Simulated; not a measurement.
## Geometry relaxation, with input and output: SrC$_{2}$ (part 1 of 2)

The run: geometry relaxation of SrC$_{2}$ (I4/mmm, 3 atoms in the cell). Method and program: DFT PBEsol, scalar-relativistic, plane waves, PAW, no spin polarisation.

The structure derives from an entry of the Crystallography Open Database. It belongs to a series of runs on one base structure; here: volume × 0.91, shape and atoms relaxed. Figures and captions count atoms from 1; the log counts them from 0 in places.

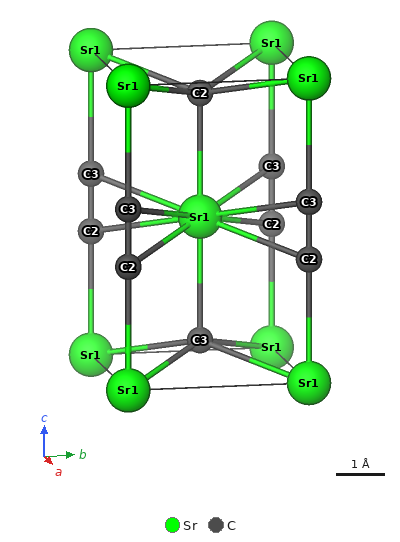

*The structure as given in the input (ball-and-stick view of the cell 2 times as large as that of the calculation, set on its symmetry axes, seen slightly off an axis; atoms are numbered from 1 in the order of the input). An atom can appear more than once, as a periodic image.*

Near neighbours in the periodic cell (some may lie outside the picture): Sr has 10 C at 2.67 to 2.83 Å; C has 1 C at 1.24 Å and 5 Sr at 2.67 to 2.83 Å.

### The input
```yaml
crystal:
  lattice:
    - [-1.9550883095, 1.9550883095, 3.2920899104]
    - [1.9550883095, -1.9550883095, 3.2920899104]
    - [1.9550883095, 1.9550883095, -3.2920899104]
  atoms:
    - { symbol: Sr, position: [0.0, 0.0, 0.0] }
    - { symbol: C, position: [0.4055472459, 0.4055472459, 0.0] }
    - { symbol: C, position: [0.5944527541, 0.5944527541, 0.0] }
basis:
  ecutwfc: 420
kpoints:
  mp_grid: { grid: [10, 10, 10] }
hamiltonian:
  xc: pbesol
scf:
  occupations: { method: gaussian, width: 0.02 }
output:
  forces: true
  stress: true
  eigenvalues: true
  write_density: true
  write_potential: true
  elf: true
  volumetric_format: npy
relax:
  adjacent_minimum: "off"
  f_tol: 0.01
  max_steps: 30
  cell: { stress_tol: 0.1, fix: [volume] }
```

Launched with:
```bash
dft run input.yaml --threads 1 --pin off --max-ram 2560MiB --backend cpu --events-out ev --progress --plain --runs-dir out
```

### What the program printed
```
Engine: dft, aarch64-unknown-linux-gnu
Pseudopotentials: kind: paw
Pseudopotential: Sr, paw, valence charge 10, recommended cutoff 420 eV (normal), Sr.paw
Pseudopotential: C, paw, valence charge 4, recommended cutoff 420 eV (normal), C.paw
Functional definition: PBEsol
  exchange = pbesol_x
  correlation = pbesol_c
Crystal: 3 atoms, lattice volume = 50.334 Å³
Basis set: ecut = 420 eV, 1007 PW (Γ), exchange–correlation on 60×60×60 points (8 copies of the dense FFT grid, shifted against one another)
Bands: 13, of which v1, the nominal top of the filled ones, is band 9 counted from 1 (8 counted from 0)
Symmetry: 16 space group operations
Space group: I4/mmm (ITA 139), of the structure as read, at distance tolerance 3.7e-5 Å
k-points: 102 of 1000
Non-local potential: Sr, projectors of the file, l = 0: 3, l = 1: 2, l = 2: 2
Non-local potential: C, projectors of the file, l = 0: 2, l = 1: 2, l = 2: 1
PAW form: soft (Blöchl's): semilocal exchange-correlation on the pseudo side does not see the compensation charge
PAW frozen core: Sr, regenerated for the run's functional, and the local potential with it (the file was generated under x = pbe(κ = 0.804, μ = 0.2195149727645171), c = pbe(β = 0.06672455060314922))
PAW frozen core: C, regenerated for the run's functional, and the local potential with it (the file was generated under x = pbe(κ = 0.804, μ = 0.2195149727645171), c = pbe(β = 0.06672455060314922))
PAW one-centre angular grid: Sr, 110 points (default); XC on 64 Gauss nodes
PAW one-centre angular grid: C, 110 points (default); XC on 64 Gauss nodes
Initial density: superposition of atomic densities (neutral atoms: chi_scale 0, normalization atom), corrected by the library's trained network
Initial wavefunctions: pseudopotential atomic-orbital guess
Functional: x = pbesol(κ = 0.804, μ = 0.12345679012345678), c = pbesol(β = 0.046)
SCF iter   1: F=—  HF=-3985.222665 eV  |F-HF|=—  |Δ(HF+E_count)|=         —  Δρ=4.75e-3  dr2=1.22e-2  ethr=1.77e-3  ⟨swp⟩=7.8  Hψ=9870  notcnv=0
preconditioner: auto → none  [insulator: Δε(μ)=1.027 eV  Ē_g=13.910 eV  σ=0.020 eV  W_gap=1.00  n_scr=14 (ndim 8)  ℏωp=20.9 eV  f_vac=0.000  D(μ)=0.00/eV (n_scr^D=0)  ε∞_Penn≈3.3]
SCF iter   2: F=—  HF=-3985.220222 eV  |F-HF|=—  |Δ(HF+E_count)|=   2.44e-3  Δρ=1.49e-3  dr2=9.97e-4  ethr=6.77e-5  ⟨swp⟩=2.3  Hψ=3106  notcnv=0
SCF iter   3: F=—  HF=-3985.220483 eV  |F-HF|=—  |Δ(HF+E_count)|=   2.60e-4  Δρ=3.25e-4  dr2=3.07e-5  ethr=5.54e-6  ⟨swp⟩=2.0  Hψ=1972  notcnv=0
SCF iter   4: F=—  HF=-3985.220518 eV  |F-HF|=—  |Δ(HF+E_count)|=   3.54e-5  Δρ=1.40e-4  dr2=1.47e-5  ethr=1.71e-7  ⟨swp⟩=2.1  Hψ=2229  notcnv=0
SCF iter   5: F=—  HF=-3985.220514 eV  |F-HF|=—  |Δ(HF+E_count)|=   3.86e-6  Δρ=3.36e-5  dr2=8.56e-7  ethr=8.15e-8  ⟨swp⟩=2.2  Hψ=1792  notcnv=0
SCF iter   6: F=-3985.220514 eV  HF=-3985.220514 eV  |F-HF|=1.38e-8  |Δ(HF+E_count)|=   1.97e-7  Δρ=6.18e-6  dr2=2.06e-8  ethr=5.56e-10  ⟨swp⟩=12.1  Hψ=11368  notcnv=0
SCF 1 converged in 6 iterations: F = -3985.220514 eV  dr2 = 2.06e-8
  greatest PAW one-centre occupation: 0.987 electrons in one spin orbital (limit 2), on the Sr atom at site 0 (counted from 0), in its partial waves of l = 0
relax step   1: F+E_penalty+E_count = -3985.22051382 eV  Δ(F+E_penalty+E_count) = +0.000e0 eV  max|allowed force component| = 9.403e-1 eV/Å  Δτ_max = 0.0000 Å  P = +7.191 GPa  Ω = 50.334 Å³  fix = [volume]  reactions: volume +7.191 GPa  (6 SCF iters, dr2 threshold 1.00e-7 eV, accepted)
Initial density: handed on by an earlier stage of this run
Initial wavefunctions: those handed on with the density
iter 1 solved again at ethr=1.01e-5 eV; its pass at ethr=3.10e-3 eV (dr2=1.81e-3 eV) is discarded
SCF iter   1: F=—  HF=-3985.226666 eV  |F-HF|=—  |Δ(HF+E_count)|=         —  Δρ=2.26e-3  dr2=2.16e-3  ethr=1.01e-5  ⟨swp⟩=2.7  Hψ=10528  notcnv=0
preconditioner: auto → none  [insulator: Δε(μ)=1.023 eV  Ē_g=13.891 eV  σ=0.020 eV  W_gap=1.00  n_scr=14 (ndim 8)  ℏωp=20.9 eV  f_vac=0.000  D(μ)=0.00/eV (n_scr^D=0)  ε∞_Penn≈3.3]
SCF iter   2: F=—  HF=-3985.225960 eV  |F-HF|=—  |Δ(HF+E_count)|=   7.06e-4  Δρ=7.03e-4  dr2=1.16e-4  ethr=1.01e-5  ⟨swp⟩=2.0  Hψ=2083  notcnv=0
SCF iter   3: F=—  HF=-3985.225934 eV  |F-HF|=—  |Δ(HF+E_count)|=   2.60e-5  Δρ=1.90e-4  dr2=6.98e-6  ethr=6.43e-7  ⟨swp⟩=3.0  Hψ=2224  notcnv=0
iter 4 did not close the SCF: its close was put off for the readings that it lacked (scf_convergence_deferred on its scf_iter line)
SCF iter   4: F=-3985.225934 eV  HF=-3985.225934 eV  |F-HF|=7.70e-8  |Δ(HF+E_count)|=   1.16e-7  Δρ=1.93e-5  dr2=4.87e-8  ethr=3.88e-8  ⟨swp⟩=2.9  Hψ=2035  notcnv=0
iter 5 did not close the SCF: its close was put off for the readings that it lacked (scf_convergence_deferred on its scf_iter line)
SCF iter   5: F=-3985.225934 eV  HF=-3985.225934 eV  |F-HF|=6.45e-10  |Δ(HF+E_count)|=   8.46e-8  Δρ=2.80e-6  dr2=1.77e-9  ethr=2.70e-10  ⟨swp⟩=2.4  Hψ=2191  notcnv=0
SCF iter   6: F=-3985.225934 eV  HF=-3985.225934 eV  |F-HF|=1.86e-11  |Δ(HF+E_count)|=  9.56e-10  Δρ=2.72e-7  dr2=2.75e-11  ethr=9.84e-12  ⟨swp⟩=7.0  Hψ=8261  notcnv=0
SCF 2 converged in 6 iterations: F = -3985.225934 eV  dr2 = 2.75e-11
relax step   2: F+E_penalty+E_count = -3985.22593433 eV  Δ(F+E_penalty+E_count) = -5.421e-3 eV  max|allowed force component| = 1.612e-1 eV/Å  Δτ_max = 0.0012 Å  P = +6.102 GPa  Ω = 50.334 Å³  fix = [volume]  reactions: volume +6.102 GPa  (6 SCF iters, dr2 threshold 3.00e-7 eV, accepted)
iter 1 solved again at ethr=2.01e-6 eV; its pass at ethr=3.10e-3 eV (dr2=3.62e-4 eV) is discarded
SCF iter   1: F=—  HF=-3985.226604 eV  |F-HF|=—  |Δ(HF+E_count)|=         —  Δρ=8.32e-4  dr2=3.75e-4  ethr=2.01e-6  ⟨swp⟩=3.2  Hψ=10667  notcnv=0
preconditioner: auto → none  [insulator: Δε(μ)=1.045 eV  Ē_g=13.887 eV  σ=0.020 eV  W_gap=1.00  n_scr=14 (ndim 8)  ℏωp=20.9 eV  f_vac=0.000  D(μ)=0.00/eV (n_scr^D=0)  ε∞_Penn≈3.3]
SCF iter   2: F=—  HF=-3985.226484 eV  |F-HF|=—  |Δ(HF+E_count)|=   1.20e-4  Δρ=2.59e-4  dr2=1.30e-5  ethr=2.01e-6  ⟨swp⟩=2.0  Hψ=1751  notcnv=0
SCF iter   3: F=—  HF=-3985.226484 eV  |F-HF|=—  |Δ(HF+E_count)|=   7.50e-7  Δρ=1.02e-4  dr2=1.40e-6  ethr=7.23e-8  ⟨swp⟩=2.7  Hψ=2154  notcnv=0
iter 4 did not close the SCF: its close was put off for the readings that it lacked (scf_convergence_deferred on its scf_iter line)
SCF iter   4: F=-3985.226484 eV  HF=-3985.226484 eV  |F-HF|=2.48e-9  |Δ(HF+E_count)|=   3.09e-7  Δρ=1.42e-5  dr2=3.13e-8  ethr=7.80e-9  ⟨swp⟩=1.5  Hψ=1611  notcnv=0
iter 5 did not close the SCF: its close was put off for the readings that it lacked (scf_convergence_deferred on its scf_iter line)
SCF iter   5: F=-3985.226484 eV  HF=-3985.226484 eV  |F-HF|=3.55e-11  |Δ(HF+E_count)|=   4.38e-9  Δρ=9.41e-7  dr2=2.02e-10  ethr=1.74e-10  ⟨swp⟩=2.1  Hψ=1806  notcnv=0
SCF iter   6: F=-3985.226484 eV  HF=-3985.226484 eV  |F-HF|=5.00e-12  |Δ(HF+E_count)|=  1.00e-11  Δρ=2.36e-7  dr2=1.42e-11  ethr=1.12e-12  ⟨swp⟩=6.3  Hψ=7942  notcnv=0
SCF 3 converged in 6 iterations: F = -3985.226484 eV  dr2 = 1.42e-11
relax step   3: F+E_penalty+E_count = -3985.22648393 eV  Δ(F+E_penalty+E_count) = -5.496e-4 eV  max|allowed force component| = 3.366e-2 eV/Å  Δτ_max = 0.0032 Å  P = +5.990 GPa  Ω = 50.334 Å³  energy of the carried Pulay correction = -1.061e-17 eV  fix = [volume]  reactions: volume +5.990 GPa  (6 SCF iters, dr2 threshold 3.00e-7 eV, accepted)
iter 1 solved again at ethr=5.85e-8 eV; its pass at ethr=3.10e-3 eV (dr2=1.05e-5 eV) is discarded
SCF iter   1: F=—  HF=-3985.226512 eV  |F-HF|=—  |Δ(HF+E_count)|=         —  Δρ=1.42e-4  dr2=1.09e-5  ethr=5.85e-8  ⟨swp⟩=3.3  Hψ=10353  notcnv=0
preconditioner: auto → none  [insulator: Δε(μ)=1.054 eV  Ē_g=13.892 eV  σ=0.020 eV  W_gap=1.00  n_scr=14 (ndim 8)  ℏωp=20.9 eV  f_vac=0.000  D(μ)=0.00/eV (n_scr^D=0)  ε∞_Penn≈3.3]
SCF iter   2: F=—  HF=-3985.226508 eV  |F-HF|=—  |Δ(HF+E_count)|=   3.88e-6  Δρ=4.40e-5  dr2=3.74e-7  ethr=5.85e-8  ⟨swp⟩=2.0  Hψ=1751  notcnv=0
iter 3 did not close the SCF: its close was put off for the readings that it lacked (scf_convergence_deferred on its scf_iter line)
SCF iter   3: F=-3985.226508 eV  HF=-3985.226508 eV  |F-HF|=7.13e-9  |Δ(HF+E_count)|=   2.27e-8  Δρ=1.74e-5  dr2=4.11e-8  ethr=2.08e-9  ⟨swp⟩=2.6  Hψ=2152  notcnv=0
iter 4 did not close the SCF: its close was put off for the readings that it lacked (scf_convergence_deferred on its scf_iter line)
SCF iter   4: F=-3985.226508 eV  HF=-3985.226508 eV  |F-HF|=3.73e-11  |Δ(HF+E_count)|=   9.04e-9  Δρ=2.51e-6  dr2=1.01e-9  ethr=2.28e-10  ⟨swp⟩=1.5  Hψ=1656  notcnv=0
iter 5 did not close the SCF: its close was put off for the readings that it lacked (scf_convergence_deferred on its scf_iter line)
SCF iter   5: F=-3985.226508 eV  HF=-3985.226508 eV  |F-HF|=2.73e-12  |Δ(HF+E_count)|=  1.27e-10  Δρ=1.65e-7  dr2=6.14e-12  ethr=5.63e-12  ⟨swp⟩=2.1  Hψ=1805  notcnv=0
SCF iter   6: F=-3985.226508 eV  HF=-3985.226508 eV  |F-HF|=0.00e0  |Δ(HF+E_count)|=  1.82e-12  Δρ=4.17e-8  dr2=4.39e-13  ethr=1.00e-12  ⟨swp⟩=6.0  Hψ=6719  notcnv=0
SCF 4 converged in 6 iterations: F = -3985.226508 eV  dr2 = 4.39e-13
relax step   4: F+E_penalty+E_count = -3985.22650771 eV  Δ(F+E_penalty+E_count) = -2.378e-5 eV  max|allowed force component| = 3.065e-4 eV/Å  Δτ_max = 0.0005 Å  P = +6.008 GPa  Ω = 50.334 Å³  fix = [volume]  reactions: volume +6.008 GPa  (6 SCF iters, accepted)
Initial wavefunctions: pseudopotential atomic-orbital guess (no wavefunctions were taken with the density)
iter 1 solved again at ethr=2.29e-6 eV; its pass at ethr=3.10e-3 eV (dr2=4.12e-4 eV) is discarded
SCF iter   1: F=—  HF=-3985.226501 eV  |F-HF|=—  |Δ(HF+E_count)|=         —  Δρ=1.32e-5  dr2=9.95e-9  ethr=2.29e-6  ⟨swp⟩=4.3  Hψ=13938  notcnv=0
eigensolver tolerance schedule: the retry pair's looser diagonalisation over-reported the residual by 41383.59 of it (diagonalisation noise at an unbounded share of the residual, at the tolerance the schedule requests for it); recorded, not acted on — ethr = c·dr2/N_el stays at c = 1.0e-1
preconditioner: auto → none  [insulator: Δε(μ)=1.053 eV  Ē_g=13.891 eV  σ=0.020 eV  W_gap=1.00  n_scr=14 (ndim 8)  ℏωp=20.9 eV  f_vac=0.000  D(μ)=0.00/eV (n_scr^D=0)  ε∞_Penn≈3.3]
SCF iter   2: F=—  HF=-3985.226500 eV  |F-HF|=—  |Δ(HF+E_count)|=   9.85e-7  Δρ=6.59e-6  dr2=2.82e-9  ethr=5.53e-11  ⟨swp⟩=4.0  Hψ=3512  notcnv=0
SCF iter   3: F=—  HF=-3985.226500 eV  |F-HF|=—  |Δ(HF+E_count)|=   6.57e-9  Δρ=2.92e-6  dr2=4.03e-10  ethr=1.56e-11  ⟨swp⟩=2.0  Hψ=1732  notcnv=0
iter 4 did not close the SCF: its close was put off for the readings that it lacked (scf_convergence_deferred on its scf_iter line)
SCF iter   4: F=-3985.226500 eV  HF=-3985.226500 eV  |F-HF|=6.82e-12  |Δ(HF+E_count)|=   1.78e-9  Δρ=2.41e-7  dr2=1.44e-11  ethr=2.24e-12  ⟨swp⟩=2.2  Hψ=1904  notcnv=0
iter 5 did not close the SCF: its close was put off for the readings that it lacked (scf_convergence_deferred on its scf_iter line)
SCF iter   5: F=-3985.226500 eV  HF=-3985.226500 eV  |F-HF|=2.73e-12  |Δ(HF+E_count)|=  2.73e-12  Δρ=1.15e-7  dr2=4.73e-12  ethr=1.00e-12  ⟨swp⟩=1.0  Hψ=1326  notcnv=0
iter 6 did not close the SCF: its close was put off for the readings that it lacked (scf_convergence_deferred on its scf_iter line)
SCF iter   6: F=-3985.226500 eV  HF=-3985.226500 eV  |F-HF|=1.36e-12  |Δ(HF+E_count)|=  4.55e-13  Δρ=2.94e-8  dr2=2.68e-13  ethr=1.00e-12  ⟨swp⟩=1.0  Hψ=1326  notcnv=0
iter 7 did not close the SCF: its close was put off for the readings that it lacked (scf_convergence_deferred on its scf_iter line)
SCF iter   7: F=-3985.226500 eV  HF=-3985.226500 eV  |F-HF|=4.55e-13  |Δ(HF+E_count)|=  9.09e-13  Δρ=1.27e-8  dr2=7.39e-14  ethr=1.00e-12  ⟨swp⟩=1.0  Hψ=1326  notcnv=0
SCF iter   8: F=-3985.226500 eV  HF=-3985.226500 eV  |F-HF|=4.55e-13  |Δ(HF+E_count)|=  4.55e-13  Δρ=3.73e-9  dr2=3.85e-15  ethr=1.00e-12  ⟨swp⟩=4.0  Hψ=5262  notcnv=0
SCF 5 converged in 8 iterations: F = -3985.226500 eV  dr2 = 3.85e-15
relax step   5: F+E_penalty+E_count = -3985.22649982 eV  Δ(F+E_penalty+E_count) = +7.890e-6 eV  max|allowed force component| = 5.275e-4 eV/Å  Δτ_max = 0.0000 Å  P = +6.006 GPa  Ω = 50.334 Å³  fix = [volume]  reactions: volume +6.006 GPa  stress off target by 1.04e-2 GPa on what of the cell is left free  SCF on the basis re-selected at this cell (its energy is not comparable with the rows above)  (8 SCF iters)
```

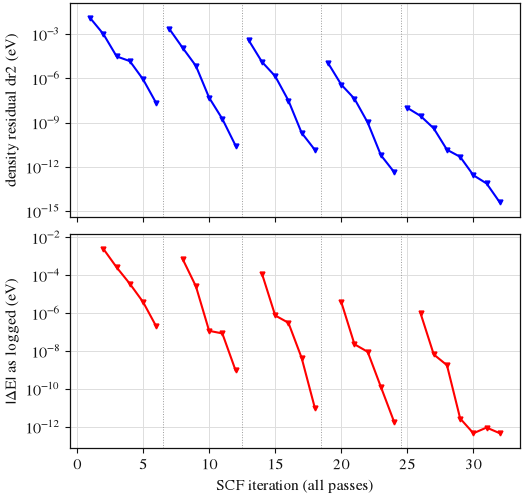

*Convergence of the self-consistent field: density residual dr2 and size of the energy change against the SCF iteration. The dotted lines part the SCF passes of the relaxation: geometry steps, rejected trials and re-solves on a re-selected basis.*

The 5 passes take 6 to 8 iterations each, 32 in all.

Timing: the PBEsol fixed-volume relaxation behind this (3 atoms in its input) needed 21 s of wall time on one thread of Arm Neoverse V2, with a peak memory of 0.36 GiB. The host was shared, and the program was a development build.
